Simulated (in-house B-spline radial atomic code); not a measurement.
Er²⁺ (Z = 68, 66 electrons); electrons: [Xe] 4f12 (open shells shared over both j by 2j + 1). Computed with an in-house B-spline radial code: Dirac-Hartree-Fock, average of configuration, Fermi nucleus, basis-set limit. One electron is taken from each of the shells shown in turn, and the ion is relaxed; bars are coloured by l. Wanted, and plotted below: the relaxation energy, Koopmans' value −ε less the difference of self-consistent energies.

Among the shells shown the largest bar is that of 1s. 1s: −ε = 57.84 keV, relaxed 57.76 keV, relaxation 83.3 eV; 2s: −ε = 9854 eV, relaxed 9804 eV, relaxation 49.6 eV; 2p1/2: −ε = 9364 eV, relaxed 9310 eV, relaxation 53.7 eV; 2p3/2: −ε = 8445 eV, relaxed 8393 eV, relaxation 51.3 eV; 3s: −ε = 2273 eV, relaxed 2245 eV, relaxation 28.2 eV; 3p1/2: −ε = 2058 eV, relaxed 2029 eV, relaxation 29.0 eV; 3p3/2: −ε = 1862 eV, relaxed 1834 eV, relaxation 27.8 eV; 3d3/2: −ε = 1500 eV, relaxed 1469 eV, relaxation 30.1 eV.

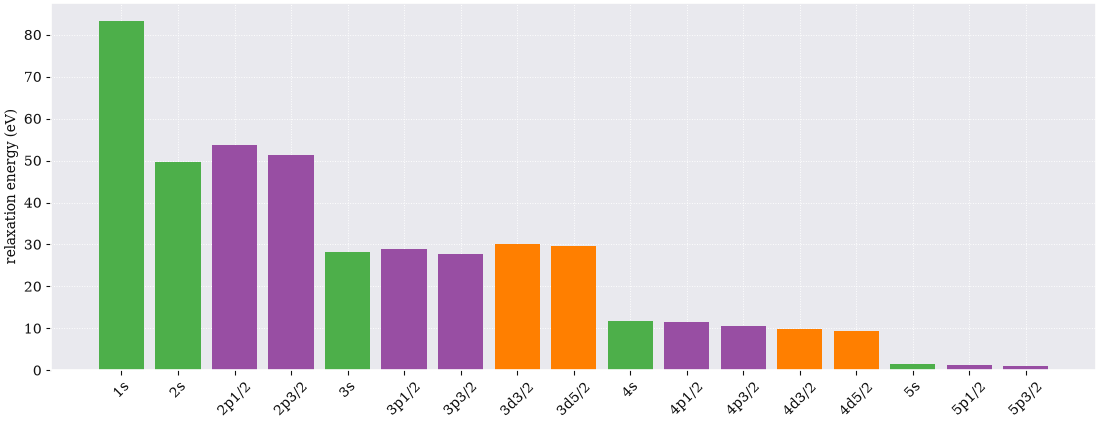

Time and hardware: 18 timed runs behind this needed 1.2 to 1.9 s of wall time each (median 1.3 s), on one thread (processor not recorded).
